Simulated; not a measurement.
**Run report: C3H8OSi, molecular dynamics**

- system: C3H8OSi, SMILES OCC1C[SiH2]1
- method: UKS PBE/def2-SVP

The geometry comes from this level: PBE0-D4/def2-TZVP. Figures and captions count atoms from 1; the log counts them from 0 in places.

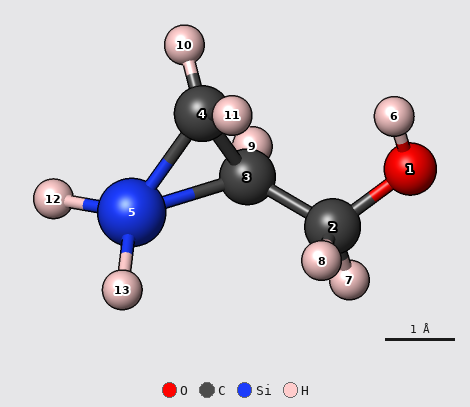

The starting structure (ball-and-stick view, seen at a tilt; atoms are numbered from 1 in the order of the input). Bond lengths as drawn: C–C 1.50 to 1.55 Å, C–H 1.08 to 1.10 Å, C–O 1.42 Å, C–Si 1.85 Å, H–O 0.96 Å and H–Si 1.48 Å.

## The input
```yaml
crystal:
  periodic: [false, false, false]
  atoms:
    - {symbol: O, position_ang: [-2.267767, -0.684329, 0.049660]}
    - {symbol: C, position_ang: [-1.287126, 0.148380, -0.539927]}
    - {symbol: C, position_ang: [0.102412, -0.401197, -0.402034]}
    - {symbol: C, position_ang: [0.767205, -0.303007, 0.992046]}
    - {symbol: Si, position_ang: [1.605010, 0.678533, -0.330253]}
    - {symbol: H, position_ang: [-1.978522, -0.884098, 0.944596]}
    - {symbol: H, position_ang: [-1.562033, 0.230885, -1.593552]}
    - {symbol: H, position_ang: [-1.333582, 1.160958, -0.110320]}
    - {symbol: H, position_ang: [0.231570, -1.369270, -0.882057]}
    - {symbol: H, position_ang: [1.226506, -1.202596, 1.387378]}
    - {symbol: H, position_ang: [0.209048, 0.250872, 1.743714]}
    - {symbol: H, position_ang: [2.872482, 0.193674, -0.913792]}
    - {symbol: H, position_ang: [1.435297, 2.146599, -0.330659]}
basis:
  gaussian: {orbitals: def2-SVP}
magnetization: {spin_polarized: true, initial_magnetization: 0}
hamiltonian: {xc: {name: PBE}}
md: {timestep: 2 fs, n_steps: 30, ensemble: nvt_nose_hoover, temperature: 1500, initial_velocities: maxwell_boltzmann, seed: 382}
```

Machine: 4 threads of Arm Neoverse V1, 23 GiB of memory available, shared host.

Launch command:
```bash
dft run in.yaml --threads 4 --pin off --events-out ev --progress --plain --max-ram 10444MiB
```

## The program's output
```
Functional definition: PBE
  name "PBE"
  cite "Perdew, Burke & Ernzerhof, Phys. Rev. Lett. 77, 3865 (1996) doi:10.1103/PhysRevLett.77.3865"
  parent pbe
  parameter kappa = 0.804
  parameter beta = 0.06672455060314922
  exchange = pbe_x(kappa = kappa, mu = beta*pi^2/3)
  correlation = pbe_c(beta = beta)
1277 factors; their error is unknown
mean field evaluation 1: about -13134.0464 eV, gradient 5.2e1 eV
mean field evaluation 2: about -13061.6637 eV, gradient 1.2e2 eV
mean field evaluation 4: about -13146.9278 eV, gradient 1.3e1 eV
mean field evaluation 8: about -13147.5647 eV, gradient 2.7e-1 eV
mean field evaluation 16: about -13147.4880 eV, gradient 1.8e-3 eV
mean field -13147.48801254 eV, -483.1612727733 hartree, gradient 1.4e-5 eV, S^2 0.000000; 0 other end points of the search recorded, 0 dependent functions left out
the calculation of the forces begins
reference -13147.48804761 eV, -483.1612740621 hartree; 24, 24 occupied and 90, 90 virtual orbitals, 1277 factors
md step     0: t =     0.00 fs  T =  1500.0 K  F+E_penalty+E_count = -13147.48801254 eV  E_kin = 2.132790 eV  conserved = -13145.35522256 eV  (33 SCF iters)
these checks for a lower state are left out or cut short: starts, cluster_reference, orbital_swaps, neighbouring_geometries, increment
1277 factors; their error is unknown
mean field -13146.82391570 eV, -483.1368676648 hartree, gradient 1.0e-5 eV, S^2 0.000000; 0 other end points of the search recorded, 0 dependent functions left out
the calculation of the forces begins
reference -13146.82395148 eV, -483.1368689794 hartree; 24, 24 occupied and 90, 90 virtual orbitals, 1277 factors
md step     1: t =     2.00 fs  T =  1180.4 K  F+E_penalty+E_count = -13146.82391570 eV  E_kin = 1.678339 eV  conserved = -13145.14561219 eV  (31 SCF iters)
[... from here on the SCF iterations and repeated set-up lines of each step are left out, up to the last step ...]
md step     2: t =     4.00 fs  T =   926.0 K  F+E_penalty+E_count = -13146.51232034 eV  E_kin = 1.316620 eV  conserved = -13145.19600652 eV  (31 SCF iters)
md step     3: t =     6.00 fs  T =   832.4 K  F+E_penalty+E_count = -13146.38589054 eV  E_kin = 1.183516 eV  conserved = -13145.20327916 eV  (32 SCF iters)
md step     4: t =     8.00 fs  T =   697.9 K  F+E_penalty+E_count = -13146.19561074 eV  E_kin = 0.992345 eV  conserved = -13145.20507703 eV  (32 SCF iters)
md step     5: t =    10.00 fs  T =   753.3 K  F+E_penalty+E_count = -13146.23304029 eV  E_kin = 1.071136 eV  conserved = -13145.16501915 eV  (31 SCF iters)
md step     6: t =    12.00 fs  T =   913.7 K  F+E_penalty+E_count = -13146.45668627 eV  E_kin = 1.299197 eV  conserved = -13145.16257422 eV  (31 SCF iters)
md step     7: t =    14.00 fs  T =   829.3 K  F+E_penalty+E_count = -13146.36817481 eV  E_kin = 1.179132 eV  conserved = -13145.19658500 eV  (32 SCF iters)
md step     8: t =    16.00 fs  T =   689.5 K  F+E_penalty+E_count = -13146.10871269 eV  E_kin = 0.980348 eV  conserved = -13145.13843962 eV  (31 SCF iters)
md step     9: t =    18.00 fs  T =   735.7 K  F+E_penalty+E_count = -13146.21302989 eV  E_kin = 1.046127 eV  conserved = -13145.17979975 eV  (32 SCF iters)
md step    10: t =    20.00 fs  T =   680.0 K  F+E_penalty+E_count = -13146.16665808 eV  E_kin = 0.966837 eV  conserved = -13145.21594209 eV  (32 SCF iters)
md step    11: t =    22.00 fs  T =   668.3 K  F+E_penalty+E_count = -13146.07489644 eV  E_kin = 0.950220 eV  conserved = -13145.14429872 eV  (31 SCF iters)
md step    12: t =    24.00 fs  T =   888.2 K  F+E_penalty+E_count = -13146.44758992 eV  E_kin = 1.262916 eV  conserved = -13145.20884710 eV  (31 SCF iters)
md step    13: t =    26.00 fs  T =   738.0 K  F+E_penalty+E_count = -13146.14608054 eV  E_kin = 1.049271 eV  conserved = -13145.12613838 eV  (31 SCF iters)
md step    14: t =    28.00 fs  T =   781.5 K  F+E_penalty+E_count = -13146.20803985 eV  E_kin = 1.111202 eV  conserved = -13145.13144432 eV  (31 SCF iters)
md step    15: t =    30.00 fs  T =   974.2 K  F+E_penalty+E_count = -13146.56280469 eV  E_kin = 1.385158 eV  conserved = -13145.21885617 eV  (31 SCF iters)
md step    16: t =    32.00 fs  T =   708.2 K  F+E_penalty+E_count = -13146.03045159 eV  E_kin = 1.006896 eV  conserved = -13145.07146907 eV  (32 SCF iters)
md step    17: t =    34.00 fs  T =   901.8 K  F+E_penalty+E_count = -13146.53047998 eV  E_kin = 1.282200 eV  conserved = -13145.30312113 eV  (32 SCF iters)
md step    18: t =    36.00 fs  T =   871.2 K  F+E_penalty+E_count = -13146.39752804 eV  E_kin = 1.238750 eV  conserved = -13145.22169606 eV  (32 SCF iters)
md step    19: t =    38.00 fs  T =   673.6 K  F+E_penalty+E_count = -13146.06449340 eV  E_kin = 0.957762 eV  conserved = -13145.17709516 eV  (34 SCF iters)
md step    20: t =    40.00 fs  T =   806.4 K  F+E_penalty+E_count = -13146.27618267 eV  E_kin = 1.146556 eV  conserved = -13145.20762570 eV  (34 SCF iters)
md step    21: t =    42.00 fs  T =   877.3 K  F+E_penalty+E_count = -13146.49096233 eV  E_kin = 1.247402 eV  conserved = -13145.33073717 eV  (32 SCF iters)
md step    22: t =    44.00 fs  T =   570.6 K  F+E_penalty+E_count = -13145.73929943 eV  E_kin = 0.811350 eV  conserved = -13145.02340590 eV  (33 SCF iters)
md step    23: t =    46.00 fs  T =   819.2 K  F+E_penalty+E_count = -13146.29020562 eV  E_kin = 1.164722 eV  conserved = -13145.22942290 eV  (32 SCF iters)
md step    24: t =    48.00 fs  T =   651.2 K  F+E_penalty+E_count = -13145.92234597 eV  E_kin = 0.925925 eV  conserved = -13145.10976092 eV  (33 SCF iters)
md step    25: t =    50.00 fs  T =   712.1 K  F+E_penalty+E_count = -13146.02491889 eV  E_kin = 1.012507 eV  conserved = -13145.13495176 eV  (32 SCF iters)
md step    26: t =    52.00 fs  T =   949.5 K  F+E_penalty+E_count = -13146.40335358 eV  E_kin = 1.350003 eV  conserved = -13145.18764731 eV  (33 SCF iters)
md step    27: t =    54.00 fs  T =   810.4 K  F+E_penalty+E_count = -13146.19702955 eV  E_kin = 1.152232 eV  conserved = -13145.19197953 eV  (31 SCF iters)
md step    28: t =    56.00 fs  T =   780.2 K  F+E_penalty+E_count = -13146.08515914 eV  E_kin = 1.109348 eV  conserved = -13145.13509762 eV  (32 SCF iters)
md step    29: t =    58.00 fs  T =   903.8 K  F+E_penalty+E_count = -13146.23782795 eV  E_kin = 1.285100 eV  conserved = -13145.12532816 eV  (30 SCF iters)
these checks for a lower state are left out or cut short: starts, cluster_reference, orbital_swaps, neighbouring_geometries, increment
1277 factors; their error is unknown
mean field -13145.85735973 eV, -483.1013473878 hartree, gradient 2.6e-5 eV, S^2 0.000000; 0 other end points of the search recorded, 0 dependent functions left out
the calculation of the forces begins
reference -13145.85739593 eV, -483.1013487184 hartree; 24, 24 occupied and 90, 90 virtual orbitals, 1277 factors
1277 factors; their error is unknown
mean field evaluation 256: about -13094.9341 eV, gradient 9.4e1 eV
mean field -13145.85735973 eV, -483.1013473878 hartree, gradient 2.8e-5 eV, S^2 0.000000; 1 other end points of the search recorded, 0 dependent functions left out
the calculation of the forces begins
reference -13145.85739593 eV, -483.1013487184 hartree; 24, 24 occupied and 90, 90 virtual orbitals, 1277 factors
md step    30: t =    60.00 fs  T =   688.8 K  F+E_penalty+E_count = -13145.85735973 eV  E_kin = 0.979441 eV  conserved = -13145.06351655 eV  (33 SCF iters)
```

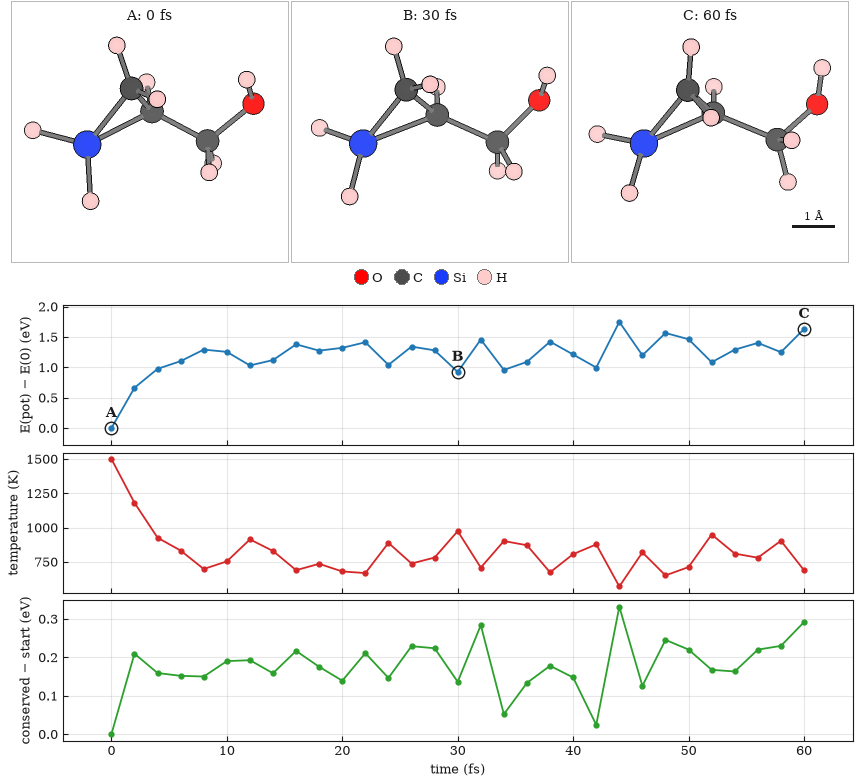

Frames of the molecular dynamics (ball-and-stick, seen at a tilt) above the curves, on which the letters mark them. The trajectory kept here has 31 frames over 60 fs. The temperature starts at 1500 K, ranges from 571 to 1500 K and averages 794 K over the second half. The potential energy ends 1.631 eV above its first value. The conserved quantity stays within 0.33 eV. After an unweighted best fit of the last frame on the first, the root-mean-square displacement is 0.57 Å, and H8 has moved furthest (0.94 Å).

```
Total energy: -13145.85739593 eV, -483.1013487184 hartree
Atom 0 at    -2.393679    -0.854149    -0.291875 Å, force     0.140243    -0.424597    -0.058065 eV/Å
Atom 1 at    -1.463524     0.215892    -0.285084 Å, force     0.056330     0.334016     4.719782 eV/Å
Atom 2 at     0.107734    -0.273060    -0.184034 Å, force    -3.222227    -1.190584    -1.710529 eV/Å
Atom 3 at     0.912515    -0.114142     1.125220 Å, force    -1.702591     2.487984     0.599164 eV/Å
Atom 4 at     1.716817     0.590724    -0.442069 Å, force     0.332040    -0.071675     0.725793 eV/Å
Atom 5 at    -2.374457    -1.389917     0.543793 Å, force     0.396734     0.687056    -0.639305 eV/Å
Atom 6 at    -1.860957     0.910332    -1.056683 Å, force     0.819684    -0.068354    -0.237687 eV/Å
Atom 7 at    -1.656416     0.837888     0.889382 Å, force     0.684315    -1.020995    -3.036364 eV/Å
Atom 8 at     0.040057    -1.313771    -0.780347 Å, force     0.637886     1.695172     1.381325 eV/Å
Atom 9 at     0.979535    -0.833297     1.952387 Å, force     0.464991    -0.636120    -0.279569 eV/Å
Atom 10 at     0.401761     0.873130     1.677240 Å, force     1.266240    -1.927455    -1.257592 eV/Å
Atom 11 at     2.729287    -0.016812    -1.313675 Å, force     0.378341    -0.550625    -0.184163 eV/Å
Atom 12 at     2.032286     2.019661    -0.351616 Å, force    -0.251985     0.686177    -0.022790 eV/Å
Dipole moment:     0.072735    -0.041127     0.168387 e Å
```

## Trajectory as extended XYZ (Å, eV, eV/Å), 8 of the 31 frames kept, from step=0 to step=30
```
13
Properties=species:S:1:pos:R:3:forces:R:3 step=0 time_fs=0.0 energy=-13147.48801 temperature=1500.0
O    -2.2678   -0.6843    0.0497   -0.4632  -0.0992  -0.5990
C    -1.2871    0.1484   -0.5399   -0.1896  -0.4046   0.3114
C     0.1024   -0.4012   -0.4020   -0.1291   0.1395   0.1839
C     0.7672   -0.3030    0.9920   -0.1301  -0.0824  -0.1837
Si    1.6050    0.6785   -0.3303    0.4524   0.3516  -0.2185
H    -1.9785   -0.8841    0.9446    0.2541  -0.0941   0.6380
H    -1.5620    0.2309   -1.5936   -0.1317   0.0904  -0.5812
H    -1.3336    1.1610   -0.1103    0.0448   0.6196   0.1560
H     0.2316   -1.3693   -0.8821    0.0595  -0.5316  -0.2946
H     1.2265   -1.2026    1.3874    0.2928  -0.5060   0.2506
H     0.2090    0.2509    1.7437   -0.2835   0.3170   0.4495
H     2.8725    0.1937   -0.9138    0.2738  -0.1147  -0.1190
H     1.4353    2.1466   -0.3307   -0.0503   0.3145   0.0067
13
Properties=species:S:1:pos:R:3:forces:R:3 step=4 time_fs=8.0 energy=-13146.19561 temperature=697.9
O    -2.2885   -0.7439    0.0013   -0.9770  -0.2207  -1.8267
C    -1.3435    0.1505   -0.5630   -0.8259   0.1570   3.6390
C     0.0380   -0.2736   -0.3913    1.7288  -3.5142  -0.4067
C     0.8815   -0.3182    1.0704   -2.3700   3.5911   0.4320
Si    1.6233    0.6657   -0.3277    1.0237   0.2118  -0.8793
H    -2.2684   -0.9343    0.9294    0.8160   0.3121   1.3469
H    -1.7202    0.2866   -1.5168   -0.2206  -0.1777  -3.2087
H    -1.4311    1.1655   -0.2171   -0.4394   1.4590   1.1777
H     0.0191   -1.2862   -0.9936    0.8769   1.1333   1.3144
H     1.4258   -1.1559    1.4218    0.6541  -1.6118   0.0688
H     0.5640    0.3321    2.0247   -0.0824  -1.2612  -1.9729
H     2.8655   -0.1055   -0.7906   -0.3940   0.5590  -0.2607
H     1.5400    2.1642   -0.7028    0.2099  -0.6377   0.5762
13
Properties=species:S:1:pos:R:3:forces:R:3 step=9 time_fs=18.0 energy=-13146.21303 temperature=735.7
O    -2.3494   -0.8290   -0.0753    0.3811   1.2672   0.8676
C    -1.4966    0.2209   -0.5212    2.1474  -0.4043   1.2625
C     0.0469   -0.2355   -0.3347    0.1377  -1.7725   0.9727
C     0.9646   -0.2701    1.1178   -2.7994   3.1705   0.2839
Si    1.6694    0.6498   -0.3447    0.0675  -0.5675  -0.1162
H    -2.1689   -0.6912    0.8807   -0.6002  -0.8987   0.0515
H    -1.5259    0.1925   -1.5953   -0.5905   0.6807  -1.1934
H    -1.7396    1.2814   -0.0307    0.4943  -1.6628  -1.0017
H     0.2847   -1.3134   -0.7679   -1.0973   1.8428   0.4251
H     1.4843   -1.1929    1.1928    0.5035  -1.3449   0.6745
H     0.5295    0.2608    2.1049    0.9020  -1.2735  -2.0380
H     2.7525   -0.1724   -0.9123    0.4268  -0.1250  -0.3865
H     1.7915    2.0296   -0.7654    0.0272   1.0879   0.1979
13
Properties=species:S:1:pos:R:3:forces:R:3 step=13 time_fs=26.0 energy=-13146.14608 temperature=738.0
O    -2.3903   -0.8584   -0.1151    0.5744   0.6626  -0.0727
C    -1.5105    0.2009   -0.4986    0.4056   1.9965   0.2027
C     0.0486   -0.2198   -0.2097   -1.2562  -0.8419  -1.1286
C     0.9682   -0.1937    1.0794   -2.2787  -0.4910   2.2489
Si    1.7156    0.6341   -0.3694    0.6753   1.2639  -1.1774
H    -2.3215   -0.8823    0.8671   -0.0795  -0.0993  -0.4653
H    -1.5477    0.3981   -1.6840   -0.2350  -0.6260   2.2932
H    -1.9620    1.3044    0.0377    1.6882  -2.5897  -1.2937
H     0.1383   -1.2707   -0.6908   -0.2573   1.3016   0.4182
H     1.3791   -1.2068    1.2241    0.1569  -0.0786   0.1818
H     0.4441    0.0917    2.1136    1.2808   0.1258  -1.9578
H     2.7562   -0.1525   -1.1754   -0.2939   0.2228   0.4458
H     1.9866    2.1564   -0.5641   -0.3805  -0.8467   0.3050
13
Properties=species:S:1:pos:R:3:forces:R:3 step=17 time_fs=34.0 energy=-13146.53048 temperature=901.8
O    -2.4152   -0.8659   -0.1621    0.0162  -0.2225  -0.6951
C    -1.4597    0.1647   -0.4364   -0.8735   0.4951  -0.5446
C    -0.0127   -0.1960   -0.1200    0.0364   1.6326  -1.4334
C     0.9109   -0.1679    1.0600    0.4992  -2.0460   0.8170
Si    1.7677    0.6357   -0.4117   -1.6899  -0.3012   0.4912
H    -2.5201   -1.1574    0.7592    0.5607   0.5033   0.2947
H    -1.7182    0.4233   -1.5491    1.1075  -0.6479   1.2888
H    -1.7060    1.0945    0.0346   -0.6383   1.3447   1.0658
H    -0.0487   -1.1041   -0.6263    1.0567  -2.7048  -1.1311
H     1.3027   -1.1960    1.3639   -0.3872   0.7785  -0.2883
H     0.5965    0.3144    1.9823    0.0087   0.8547   0.3718
H     2.7052   -0.0859   -1.2885    0.3125  -0.2655  -0.0582
H     2.0128    2.0656   -0.2042   -0.0092   0.5790  -0.1786
13
Properties=species:S:1:pos:R:3:forces:R:3 step=21 time_fs=42.0 energy=-13146.49096 temperature=877.3
O    -2.4362   -0.8779   -0.2254    0.5069   0.3225   0.7597
C    -1.4494    0.1683   -0.3238   -0.8147  -0.6746  -0.1116
C    -0.0535   -0.1942   -0.1350    3.8534  -1.3450   0.3878
C     0.8522   -0.1731    1.0913    1.0657  -1.8849  -1.8123
Si    1.7892    0.6369   -0.4457   -1.9843  -0.4441   1.0941
H    -2.4326   -1.1651    0.7028   -0.1002  -0.2038   0.2673
H    -1.4765    0.3032   -1.3691   -0.4846   1.3211  -1.9140
H    -1.6164    1.0659    0.2684   -0.8178   0.7865   0.2561
H     0.1936   -1.1840   -0.5918   -0.4215   0.1316  -0.3471
H     1.1832   -1.1725    1.5069   -0.3113   0.9585   0.0728
H     0.8199    0.6770    1.7120   -0.4111   1.2261   1.6990
H     2.7474   -0.0976   -1.3554   -0.1576   0.2239   0.2261
H     2.0028    2.0788    0.0145    0.0769  -0.4177  -0.5778
13
Properties=species:S:1:pos:R:3:forces:R:3 step=26 time_fs=52.0 energy=-13146.40335 temperature=949.5
O    -2.4300   -0.8740   -0.2646    0.7666   0.0402   0.7760
C    -1.4843    0.1887   -0.2753    0.7434   0.6773   2.2904
C     0.0825   -0.2552   -0.1513   -2.2960  -0.2952  -1.3454
C     0.8382   -0.1518    1.1023    1.9508  -1.3437   0.7102
Si    1.7559    0.6180   -0.4563    0.0730  -0.2178   0.7886
H    -2.3749   -1.2685    0.6507   -0.0752   0.3630  -0.9529
H    -1.5403    0.7590   -1.1702   -0.4990   0.2732  -1.8704
H    -1.8199    1.0618    0.5008    1.1238  -1.7094  -0.8265
H     0.2592   -1.2469   -0.7420   -0.4784   1.1185   0.9108
H     0.9879   -0.9434    1.9105    0.1023   0.3416  -1.1130
H     0.8411    0.8063    1.5863   -0.7775   1.1476   0.7306
H     2.7834   -0.0408   -1.3729   -0.3690   0.1267   0.3095
H     2.0754    2.0722   -0.0742   -0.2649  -0.5218  -0.4078
13
Properties=species:S:1:pos:R:3:forces:R:3 step=30 time_fs=60.0 energy=-13145.85736 temperature=688.8
O    -2.3937   -0.8541   -0.2919    0.1402  -0.4246  -0.0581
C    -1.4635    0.2159   -0.2851    0.0563   0.3340   4.7198
C     0.1077   -0.2731   -0.1840   -3.2222  -1.1906  -1.7105
C     0.9125   -0.1141    1.1252   -1.7026   2.4880   0.5992
Si    1.7168    0.5907   -0.4421    0.3320  -0.0717   0.7258
H    -2.3745   -1.3899    0.5438    0.3967   0.6871  -0.6393
H    -1.8610    0.9103   -1.0567    0.8197  -0.0684  -0.2377
H    -1.6564    0.8379    0.8894    0.6843  -1.0210  -3.0364
H     0.0401   -1.3138   -0.7803    0.6379   1.6952   1.3813
H     0.9795   -0.8333    1.9524    0.4650  -0.6361  -0.2796
H     0.4018    0.8731    1.6772    1.2662  -1.9275  -1.2576
H     2.7293   -0.0168   -1.3137    0.3783  -0.5506  -0.1842
H     2.0323    2.0197   -0.3516   -0.2520   0.6862  -0.0228
```

## Results in brief

```csv
quantity,value
outcome,finished
mean temperature over the second half,794 K
trajectory,"30 steps, 60 fs"
ensemble,nvt_nose_hoover
temperature in the input,1500 K
time step,2 fs
potential energy (last step),−13145.8574 eV
SCF solution under orbital rotations (last step),stable
largest force (length of the vector) (last step),4.732 eV/Å
dipole moment (last step),0.90 D
wall time,63 s (CPU time 4 min)
peak memory,0.55 GiB
```

## Remarks

So short a trajectory is not equilibrated. The temperature stays far from the 1500 K of the thermostat over the second half: the run isn't equilibrated.
